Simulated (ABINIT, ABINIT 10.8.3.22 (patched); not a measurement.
# CsBr (Fm-3m): Bethe-Salpeter spectra with ABINIT

Aim: the absorption spectrum of CsBr (Fm-3m) with electron-hole interaction, and what each part of the kernel does.

Calculated with ABINIT 10.8.3.22 (patched build); LDA and many-body steps on it, plane waves.

### 1. The structure

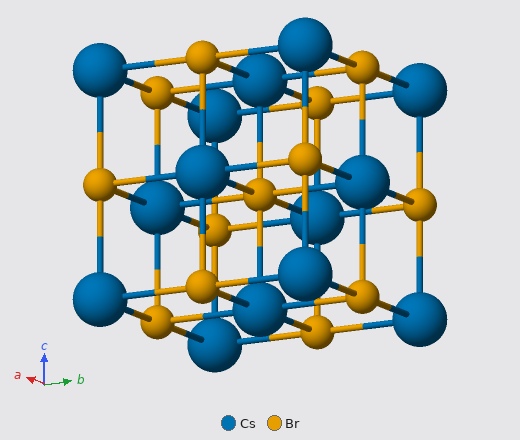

The starting structure, seen from a free direction (caesium blue, bromine orange). This picture shows the conventional cell, with its axes. Some periodic images of atoms are drawn too.

The cell and positions are those that the Materials Project relaxed with its own functionals (PBE, PBE+U or r2SCAN), kept fixed. This is not the form that CsBr usually takes at ambient conditions. Spin-orbit coupling is left out unless a step names it.

### 2. Empty states on the mesh, 2×2×2 mesh, 60 bands

This step: ABINIT 10.8.3.22 (patched build); DFT, LDA, plane waves, norm-conserving pseudopotentials.

The sums over transitions need many empty states on a uniform mesh; this step solves for them.

File run.abi:

```
acell 3*1.0 Angstrom
rprim 
  -0.000000000000 3.661035059300 3.661035059300
  3.661035059300 -0.000000000000 3.661035059300
  3.661035059300 3.661035059300 -0.000000000000
ntypat 2
znucl 55 35
natom 2
typat 1 2
xred 
  0.000000000000 0.000000000000 0.000000000000
  0.500000000000 0.500000000000 0.500000000000
pp_dirpath "pseudos"
pseudos "Cs.upf, Br.upf"
ecut 18
ngkpt 2 2 2
nshiftk 1
shiftk 0 0 0
kptopt 1
chksymbreak 0
iscf -2
irdden 1
istwfk *1
nband 60
nbdbuf 4
tolwfr 1e-09
nstep 60
prtvol 0
indata_prefix "in"
outdata_prefix "out"
tmpdata_prefix "tmp"
```

The run is started by

```
abinit run.abi > log
```

Numbers of over 12 decimals in the logs are rounded to 6 here.

Output:

```text
.Version 10.8.3.22 of ABINIT. v10.8.2 released Aug 2026.

 Symmetries : space group Fm -3 m (#225); Bravais cF (face-center cubic)
[... echo of the input left out ...]
== DATASET  1 ==================================================================
-   mpi_nproc: 1, omp_nthreads: -1 (-1 if OMP is not activated)

--- !DatasetInfo
iteration_state: {dtset: 1, }
dimensions: {natom: 2, nkpt: 3, mband: 60, nsppol: 1, nspinor: 1, nspden: 1, mpw: 2450, }
cutoff_energies: {ecut:  18.0, pawecutdg:  -1.0, }
[...]
0.87581    0.87581    0.87581    1.04435    1.04435    1.04435    1.05801    1.05801
   1.05801    1.08383    1.08383    1.08383    1.09055    1.13151    1.13151    1.13151
   1.14143    1.14143    1.14154    1.14724
 prteigrs : prtvol=0 or 1, do not print more k-points.

== END DATASET(S) ==============================================================
================================================================================

 -outvars: echo values of variables after computation  --------
            nband          60
             nkpt           3
          spgroup         225
 [... the other variables as echoed above ...]

 Calculation completed.
```

Wall time 14 s (1 MPI rank of Arm Neoverse V2, shared host); peak memory 0.06 GiB.

This step gave:

```
gap                                                           : 3.939 eV
k of the valence top                                          : 0, 0, 0
k of the conduction bottom                                    : 0, 0, 0
least direct gap                                              : 3.939 eV
k points computed                                             : 3
lowest point of the top converged band, above the valence top : 31.25 eV
```

On this mesh the gap is 3.939 eV.

The density comes from a self-consistent run that is not shown.

### 3. Screening, 2×2×2 mesh, 56 bands, screening to 98 eV

The RPA dielectric matrix is built and inverted for each q.

This step: RPA screening on LDA, plane waves, norm-conserving pseudopotentials.

run.abi: that of step 2 with these lines changed.

```diff
@@ -20,10 +20,11 @@
 chksymbreak 0
-iscf -2
-irdden 1
 istwfk *1
-nband 60
-nbdbuf 4
-tolwfr 1e-09
-nstep 60
-prtvol 0
+occopt 1
+irdwfk 1
+optdriver 3
+nband 56
+ecuteps 3.6
+inclvkb 2
+awtr 1
+symchi 1
 indata_prefix "in"
```

The run is started by

```
abinit run.abi > log
```

Output:

```text
.Version 10.8.3.22 of ABINIT. v10.8.2 released Aug 2026.

 Symmetries : space group Fm -3 m (#225); Bravais cF (face-center cubic)
[... echo of the input left out ...]
== DATASET  1 ==================================================================
-   mpi_nproc: 1, omp_nthreads: -1 (-1 if OMP is not activated)

--- !DatasetInfo
iteration_state: {dtset: 1, }
dimensions: {natom: 2, nkpt: 3, mband: 56, nsppol: 1, nspinor: 1, nspden: 1, mpw: 2450, }
cutoff_energies: {ecut:  18.0, pawecutdg:  -1.0, }
[...]
--------------------------------------------------------------------------------
[... chi0 elements left out ...]
 For q-point:  0.000010 0.000020 0.000030
  dielectric constant =   2.6921
  dielectric constant without local fields =   3.2247

  Average fulfillment of the sum rule on Im[epsilon] for q-point    1 :     66.49  [%]
[... wings left out ...]
  q-point number  2        q = ( 0.500000, 0.000000, 0.000000) [r.l.u.]
--------------------------------------------------------------------------------
[... chi0 elements left out ...]
  Average fulfillment of the sum rule on Im[epsilon] for q-point    2 :     79.45  [%]

 [... 1 further q-points ...]
```

Wall time 4.1 s (1 MPI rank); peak memory 0.12 GiB.

Numbers from this step:

| Property | Result |
| --- | --- |
| ε∞ with local fields, on this mesh, along the program's q direction | 2.692 |
| the same without local fields | 3.225 |
| plasma frequency | 14.99 eV |
| plane waves in the screening matrix | 181 |

Local fields lower ε∞ by 17 %. On a Γ-centred mesh this coarse the value itself is usually too large, while a short band sum pulls it down.

### 4. Self-energy, 2×2×2 mesh, 56 bands, screening to 98 eV

The self-energy is evaluated for the states that the input lists, and the levels follow from it, in one-shot runs by the linearised quasiparticle equation.

This step: G0W0 on LDA, plane waves, norm-conserving pseudopotentials.

run.abi: that of step 3 with these lines changed.

```diff
@@ -23,8 +23,15 @@
 irdwfk 1
-optdriver 3
+optdriver 4
 nband 56
+gwcalctyp 0
+ecutsigx 18
+symsigma 1
+nkptgw 1
+kptgw 
+  0.0000000000 0.0000000000 0.0000000000
+bdgw 
+  6 12
 ecuteps 3.6
-inclvkb 2
-awtr 1
-symchi 1
+irdscr 1
+ppmodel 1
 indata_prefix "in"
```

The run is started by

```
abinit run.abi > log
```

Output:

```text
.Version 10.8.3.22 of ABINIT. v10.8.2 released Aug 2026.

 Symmetries : space group Fm -3 m (#225); Bravais cF (face-center cubic)
[... echo of the input left out ...]
== DATASET  1 ==================================================================
-   mpi_nproc: 1, omp_nthreads: -1 (-1 if OMP is not activated)

--- !DatasetInfo
iteration_state: {dtset: 1, }
dimensions: {natom: 2, nkpt: 3, mband: 56, nsppol: 1, nspinor: 1, nspden: 1, mpw: 2450, }
cutoff_energies: {ecut:  18.0, pawecutdg:  -1.0, }
[...]
10   5.813  -7.333  -2.997  -2.559   0.857  -0.167  -5.811   1.522   7.336
       11   5.813  -7.333  -2.997  -2.559   0.857  -0.167  -5.811   1.522   7.336
       12   5.813  -7.333  -2.997  -2.559   0.857  -0.167  -5.811   1.522   7.336

== END DATASET(S) ==============================================================
================================================================================

 -outvars: echo values of variables after computation  --------
           etotal      0.0000000000E+00
            nband          56
             nkpt           3
          spgroup         225
 [... the other variables as echoed above ...]

 Calculation completed.
```

Wall time 3.6 s (1 MPI rank); peak memory 0.13 GiB.

Numbers from this step:

```yaml
g0w0_gap_on_the_points_computed: 6.133 eV
starting_gap_on_the_mesh: 3.939 eV
k_of_the_valence_top: 0, 0, 0
k_of_the_conduction_bottom: 0, 0, 0
least_direct_g0w0_gap_on_the_computed_points: 6.133 eV
```

The gap on the mesh goes from 3.94 eV to 6.13 eV, a correction of +2.19 eV.

The gap opens by 2.194 eV; the next steps shift the empty bands rigidly by 2.194 eV.

### 5. Excitons

Light makes an electron and a hole together. The Bethe-Salpeter equation adds their screened attraction and their exchange, in a window of bands around the gap.

This step: Bethe-Salpeter equation on LDA with a scissors shift, plane waves, norm-conserving pseudopotentials.

run.abi: that of step 4 with these lines changed.

```diff
@@ -23,15 +23,17 @@
 irdwfk 1
-optdriver 4
-nband 56
-gwcalctyp 0
-ecutsigx 18
-symsigma 1
-nkptgw 1
-kptgw 
-  0.0000000000 0.0000000000 0.0000000000
-bdgw 
-  6 12
+optdriver 99
+bs_calctype 1
+mbpt_sciss 2.194 eV
+bs_loband 6
+nband 14
+bs_exchange_term 1
+bs_coulomb_term 11
+bs_coupling 0
+bs_algorithm 1
+bs_freq_mesh 0 12 0.1 eV
+zcut 0.15 eV
 ecuteps 3.6
+ecutwfn 12
+inclvkb 2
 irdscr 1
-ppmodel 1
 indata_prefix "in"
```

The run is started by

```
abinit run.abi > log
```

Output:

```text
.Version 10.8.3.22 of ABINIT. v10.8.2 released Aug 2026.

 Symmetries : space group Fm -3 m (#225); Bravais cF (face-center cubic)
[... echo of the input left out ...]
== DATASET  1 ==================================================================
-   mpi_nproc: 1, omp_nthreads: -1 (-1 if OMP is not activated)

--- !DatasetInfo
iteration_state: {dtset: 1, }
dimensions: {natom: 2, nkpt: 3, mband: 14, nsppol: 1, nspinor: 1, nspden: 1, mpw: 1363, }
cutoff_energies: {ecut:  12.0, pawecutdg:  -1.0, }
electrons: {nelect:   1.60000000E+01, charge:   0.00000000E+00, occopt:   1.00000000E+00, tsmear:   1.00000000E-02, }

 Exciton: Calculation of dielectric properties by solving the Bethe-Salpeter equation
 in frequency domain and reciprocal space on a transitions basis set.
 Based on a program developed by L. Reining, V. Olevano, F. Sottile,
 S. Albrecht, and G. Onida. Incorporated in ABINIT by M. Giantomassi.

.Using double precision arithmetic ; gwpc =  8

[... cell and pseudopotentials left out ...]
--------------------------------------------------------------------------------

 ==== K-mesh for the wavefunctions ====
 Number of points in the irreducible wedge :     3
[... list of points left out ...]
 Together with 48 symmetry operations and time-reversal symmetry
 yields     8 points in the full Brillouin Zone.

 ==== Q-mesh for the screening function ====
 Number of points in the irreducible wedge :     3
[... list of points left out ...]
 Together with 48 symmetry operations and time-reversal symmetry
 yields     8 points in the full Brillouin Zone.

 vcoul_init : cutoff-mode = AUXILIARY_FUNCTION
 q-points for optical limit:   1
     1)      0.000010    0.000020    0.000030
 setmesh: FFT mesh size selected  =    24x   24x   24
          total number of points  =        13824

 ==== Fundamental parameters for the solution of the Bethe-Salpeter equation: ====
 Algorithm: Direct diagonalization.
 Dimension of the v, W matrices,  npweps  = 181
 Cutoff for the wavefunctions,    npwwfn  = 1363
 Number of k-points in the IBZ,   nkibz   = 3
 Highest empty band included,     nband   = 14
 === Spin UP ===
 Number of resonant transitions          144
 Lowest occupied state                   6
 Highest occupied state                  8
 Lowest unoccupied state                 9
 Highest unoccupied state                14
 Minimum frequency [eV]           Emin    =   0.00
 Maximum frequency [eV]           Emax    =  12.00
 Frequency step [eV]              dE      =   0.10
 Lorentzian broadening [eV]       eta     =   0.15
 RPA L0 with KS energies and KS wavefunctions
 Scissors operator energy [eV] =          2.19
 Local fields effects (v term) included
 Excitonic effects (W term) included
 Full W_GG' included
 W is read from an external SCR file
 Resonant-only calculation (Hermitian case)

 Calculating epsilon_Macro(q-->0,w), along the following directions:
 q = (  1.271429  0.000000  0.000000) [r.l.u.]
 q = (  0.000000  1.271429  0.000000) [r.l.u.]
 q = (  0.000000  0.000000  1.271429) [r.l.u.]
 q = (  0.000000  1.101090  1.101090) [r.l.u.]
 q = (  1.101090  0.000000  1.101090) [r.l.u.]
 q = (  1.101090  1.101090  0.000000) [r.l.u.]
 Number of electrons calculated from density =   15.9982; Expected =   16.0000
 average of density, n =  0.024156
 r_s =    2.1460
 omega_plasma =   14.9924 [eV]

. Writing resonant excitonic Hamiltonian on file out_BSR; file size=   0.00 [Gb].
 Direct diagonalization of the resonant excitonic Hamiltonian, Matrix size= 144
. Using LAPACK sequential version.
 Excitonic eigenvalues in eV up to n=   32
   4.71821   4.72197   4.72199   5.63164   5.64459   5.64472   5.69834   5.74098
   5.74104   5.75160   5.76175   5.81558   7.07330   7.07381   7.07540   7.09956
   7.10199   7.11057   7.12023   7.12074   7.12302   7.16267   7.16313   7.16903
   7.21539   7.21570   7.25381   7.37579   7.38051   7.38117   7.50463   7.53187

 First excitonic eigenvalue=    4.72 [eV]
 Last  excitonic eigenvalue=   11.20 [eV]

 GW  direct gap       6.13  0.00 [eV]
 EXC direct gap       4.72  0.00 [eV]
 EXC binding energy   1.42  0.00 [eV]

 Excitonic eigenvalues up to the GW energy gap [eV]
  1 (  4.72  0.00)
  2 (  4.72  0.00)
  3 (  4.72  0.00)
  4 (  5.63  0.00)
  5 (  5.64  0.00)
  6 (  5.64  0.00)
[...]
10 (  5.75  0.00)
 11 (  5.76  0.00)
 12 (  5.82  0.00)

 Macroscopic dielectric function:
 omega [eV] <KS_RPA_nlf>  <GW_RPA_nlf>  <BSE>
   0.0000   2.4836   0.0000   2.0933   0.0000   2.3504   0.0000
   0.1000   2.4840   0.0014   2.0935   0.0005   2.3507   0.0010
   0.2000   2.4854   0.0027   2.0939   0.0010   2.3517   0.0020
   0.3000   2.4877   0.0041   2.0947   0.0014   2.3534   0.0030
   0.4000   2.4909   0.0055   2.0959   0.0019   2.3557   0.0040
   0.5000   2.4950   0.0070   2.0973   0.0024   2.3588   0.0051
   0.6000   2.5001   0.0084   2.0991   0.0029   2.3625   0.0061
   0.7000   2.5062   0.0099   2.1012   0.0034   2.3669   0.0072
   0.8000   2.5133   0.0115   2.1036   0.0039   2.3721   0.0083
   0.9000   2.5215   0.0132   2.1064   0.0044   2.3780   0.0095

 Writing KS-RPA macroscopic dielectric function without local fields to file: out_RPA_NLF_MDF
 Writing GW-RPA macroscopic dielectric function without local fields to file: out_GW_NLF_MDF
 Writing EXC Macroscopic dielectric function to file: out_EXC_MDF

== END DATASET(S) ==============================================================
================================================================================

 -outvars: echo values of variables after computation  --------
           etotal      0.0000000000E+00
            nband          14
             nkpt           3
          spgroup         225
 [... the other variables as echoed above ...]

 Calculation completed.
```

Elapsed: 3.9 s, on 1 MPI rank; peak memory 0.07 GiB.

Numbers from this step:

```yaml
direct_gap_of_the_transition_levels: 6.133 eV
transitions_in_the_window: 144
first_strong_exciton_over_a_fiftieth_of_the_strongest_listed: 4.718 eV
lowest_state: 4.718 eV
binding_of_the_lowest_state_below_the_direct_gap: 1.415 eV
coulomb_term_of_one_mesh_cell: 1.647 eV
```

The binding is 0.86 times the screened Coulomb term of one mesh cell (1.65 eV), so it is not shown settled.

The lowest state lies at 4.718 eV, 1.415 eV under the direct gap.

Lines within 3 meV are set at the lowest of them, and the highest group, which the list may cut short, is left out; lines within 3 meV are set at the lowest of them, and the highest group, which the list may cut short, is left out. Lines of the exciton spectrum (strongest = 100):

| position (eV) | lines merged | oscillator strength, relative |
| --- | --- | --- |
| 4.718 | 1 | 53 |
| 4.722 | 2 | 100 |
| 5.632 | 1 | 0.0 |
| 5.645 | 2 | 5.0 |
| 5.698 | 1 | 23 |
| 5.741 | 2 | 36 |
| 5.752 | 1 | 0.0 |
| 5.762 | 1 | 0.0 |
| 5.816 | 1 | 0.0 |

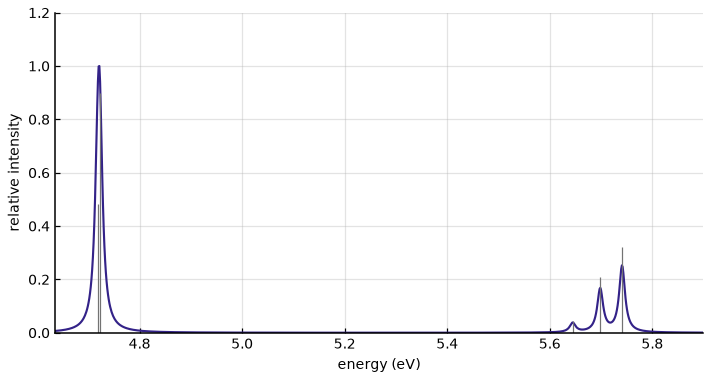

The exciton spectrum, broadened with Lorentzians of width 0.014 eV; bars mark the lines.

The ε₂ has structure finer than the step of the table below, so its rows give means over 0.5 eV, whole bins alone (the curve runs from 0 to 11.9 eV). Peaks (eV: height): BSE 4.70: 5.92, 5.70: 2.59, 7.10: 6.28, 8.00: 3.65, 9.00: 3.17, 9.50: 3.41, 10.90: 5.12; no electron-hole interaction 6.10: 3.99, 7.10: 2.46, 8.60: 6.58, 9.10: 4.93, 10.30: 4.18, 10.80: 4.28; Kohn-Sham, no shift 3.90: 3.92, 4.90: 2.50, 6.40: 6.56, 6.90: 4.91, 8.10: 4.23, 8.60: 4.29, 9.90: 4.24.

Mean over the three Cartesian directions of q; broadening 0.15 eV; transition window only. Limits: finite bands, cutoff and mesh; no spin-orbit coupling; coarse k mesh; exciton not shown settled in the k mesh. ε₂ against photon energy; means over each step:

| photon energy (eV) | BSE | no electron-hole interaction | Kohn-Sham, no shift |
| --- | --- | --- | --- |
| 0.5 | 0.00512 | 0.00241 | 0.00699 |
| 1.0 | 0.0108 | 0.00496 | 0.0150 |
| 1.5 | 0.0176 | 0.00780 | 0.0254 |
| 2.0 | 0.0269 | 0.0111 | 0.0413 |
| 2.5 | 0.0410 | 0.0152 | 0.0709 |
| 3.0 | 0.0660 | 0.0207 | 0.150 |
| 3.5 | 0.122 | 0.0284 | 0.663 |
| 4.0 | 0.329 | 0.0405 | 2.54 |
| 4.5 | 2.61 | 0.0621 | 0.970 |
| 5.0 | 2.17 | 0.112 | 1.53 |
| 5.5 | 1.39 | 0.316 | 0.494 |
| 6.0 | 1.08 | 2.30 | 1.67 |
| 6.5 | 0.651 | 1.16 | 4.60 |
| 7.0 | 3.80 | 1.70 | 4.18 |
| 7.5 | 2.70 | 0.612 | 1.45 |
| 8.0 | 2.95 | 0.794 | 2.76 |
| 8.5 | 1.35 | 4.33 | 3.00 |
| 9.0 | 2.43 | 4.05 | 1.10 |
| 9.5 | 2.36 | 2.51 | 1.48 |
| 10.0 | 0.781 | 1.87 | 2.49 |
| 10.5 | 1.21 | 3.00 | 0.350 |
| 11.0 | 3.02 | 2.11 | 0.127 |
| 11.5 | 0.463 | 0.951 | 0.0719 |

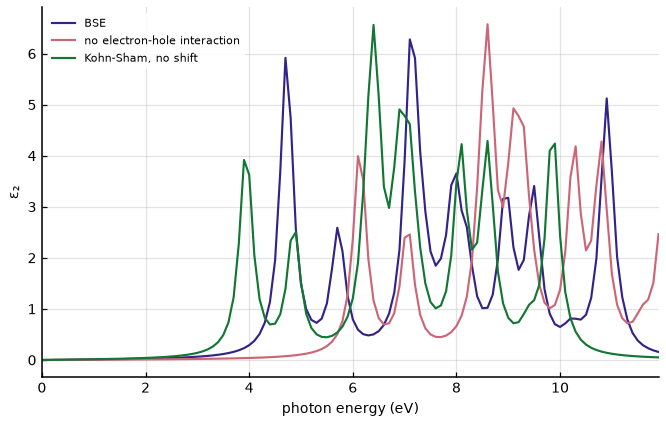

ε₂ against photon energy.

### 6. Triplet (no exchange term)

run.abi: that of step 5 with these lines changed.

```diff
@@ -27,4 +27,4 @@
 bs_loband 6
-nband 14
-bs_exchange_term 1
+nband 12
+bs_exchange_term 0
 bs_coulomb_term 11
@@ -32,3 +32,3 @@
 bs_algorithm 1
-bs_freq_mesh 0 12 0.1 eV
+bs_freq_mesh 0 10 0.1 eV
 zcut 0.15 eV
```

The run is started by

```
abinit run.abi > log
```

Output:

```text
.Version 10.8.3.22 of ABINIT. v10.8.2 released Aug 2026.

 Symmetries : space group Fm -3 m (#225); Bravais cF (face-center cubic)
[... echo of the input left out ...]
== DATASET  1 ==================================================================
-   mpi_nproc: 1, omp_nthreads: -1 (-1 if OMP is not activated)

--- !DatasetInfo
iteration_state: {dtset: 1, }
dimensions: {natom: 2, nkpt: 3, mband: 12, nsppol: 1, nspinor: 1, nspden: 1, mpw: 1363, }
cutoff_energies: {ecut:  12.0, pawecutdg:  -1.0, }
electrons: {nelect:   1.60000000E+01, charge:   0.00000000E+00, occopt:   1.00000000E+00, tsmear:   1.00000000E-02, }

 Exciton: Calculation of dielectric properties by solving the Bethe-Salpeter equation
 in frequency domain and reciprocal space on a transitions basis set.
 Based on a program developed by L. Reining, V. Olevano, F. Sottile,
 S. Albrecht, and G. Onida. Incorporated in ABINIT by M. Giantomassi.

.Using double precision arithmetic ; gwpc =  8

[... cell and pseudopotentials left out ...]
--------------------------------------------------------------------------------

 ==== K-mesh for the wavefunctions ====
 Number of points in the irreducible wedge :     3
[... list of points left out ...]
 Together with 48 symmetry operations and time-reversal symmetry
 yields     8 points in the full Brillouin Zone.

 ==== Q-mesh for the screening function ====
 Number of points in the irreducible wedge :     3
[... list of points left out ...]
 Together with 48 symmetry operations and time-reversal symmetry
 yields     8 points in the full Brillouin Zone.

 vcoul_init : cutoff-mode = AUXILIARY_FUNCTION
 q-points for optical limit:   1
     1)      0.000010    0.000020    0.000030
 setmesh: FFT mesh size selected  =    24x   24x   24
[...]
average of density, n =  0.024156
 r_s =    2.1460
 omega_plasma =   14.9924 [eV]

. Writing resonant excitonic Hamiltonian on file out_BSR; file size=   0.00 [Gb].
 Direct diagonalization of the resonant excitonic Hamiltonian, Matrix size= 96
. Using LAPACK sequential version.
 Excitonic eigenvalues in eV up to n=   32
   4.64536   4.65305   4.65307   5.56711   5.59420   5.59422   5.62626   5.66088
   5.66089   5.71008   5.77949   5.79498   6.98953   6.99976   7.00005   7.06873
   7.06882   7.09063   7.10058   7.11660   7.11842   7.12519   7.12530   7.13070
   7.21695   7.21732   7.32238   7.32493   7.37602   7.37694   7.44673   7.47280

 First excitonic eigenvalue=    4.65 [eV]
 Last  excitonic eigenvalue=    9.73 [eV]

 GW  direct gap       6.13  0.00 [eV]
 EXC direct gap       4.65  0.00 [eV]
 EXC binding energy   1.49  0.00 [eV]

 Excitonic eigenvalues up to the GW energy gap [eV]
  1 (  4.65  0.00)
  2 (  4.65  0.00)
  3 (  4.65  0.00)
[...]
11 (  5.78  0.00)
 12 (  5.79  0.00)

 Macroscopic dielectric function:
 omega [eV] <KS_RPA_nlf>  <GW_RPA_nlf>  <BSE>
   0.0000   2.0732   0.0000   1.7673   0.0000   2.0253   0.0000
   0.1000   2.0736   0.0012   1.7674   0.0004   2.0257   0.0010
   0.2000   2.0748   0.0024   1.7678   0.0008   2.0266   0.0020
[...]
0.8000   2.0991   0.0101   1.7757   0.0032   2.0468   0.0083
   0.9000   2.1063   0.0115   1.7780   0.0036   2.0526   0.0094

 Writing KS-RPA macroscopic dielectric function without local fields to file: out_RPA_NLF_MDF
 Writing GW-RPA macroscopic dielectric function without local fields to file: out_GW_NLF_MDF
 Writing EXC Macroscopic dielectric function to file: out_EXC_MDF

== END DATASET(S) ==============================================================
================================================================================

 -outvars: echo values of variables after computation  --------
           etotal      0.0000000000E+00
            nband          12
             nkpt           3
          spgroup         225
 [... the other variables as echoed above ...]

 Calculation completed.
```

Run time: 2.9 s. Hardware: 1 MPI rank; peak memory 0.06 GiB.

The lowest triplet lies at 4.645 eV; without spin-orbit coupling triplets are dark, so no spectrum is read.

[end of part 1 of 3]

[Paths, hosts, dates, memory and timing lines, banners, echoed tables and standing remarks are left out of the program output.]

[Logs are printed without paths, hosts, clocks, repeated set-up lines and the standing remarks that a program may print on its own settings, such as how far it seeks lower states.]

[Runs of the session that timed out or met a known fault of the program may be left out.]

[Hosts, paths, dates, database ids (printed as entryN), source tags and the programs' standing remarks are cut or masked in the printed files.]

[G0W0 gaps are taken among the corrected bands and points alone; a level outside them can change the order at an edge.]

[Where the unnamed code stands beside ABINIT at settings called matched, ABINIT's density can come from a denser mesh and the files from another edition; pairs whose starting gaps differed by over 0.03 eV were left out, so agreement reads better than it is.]
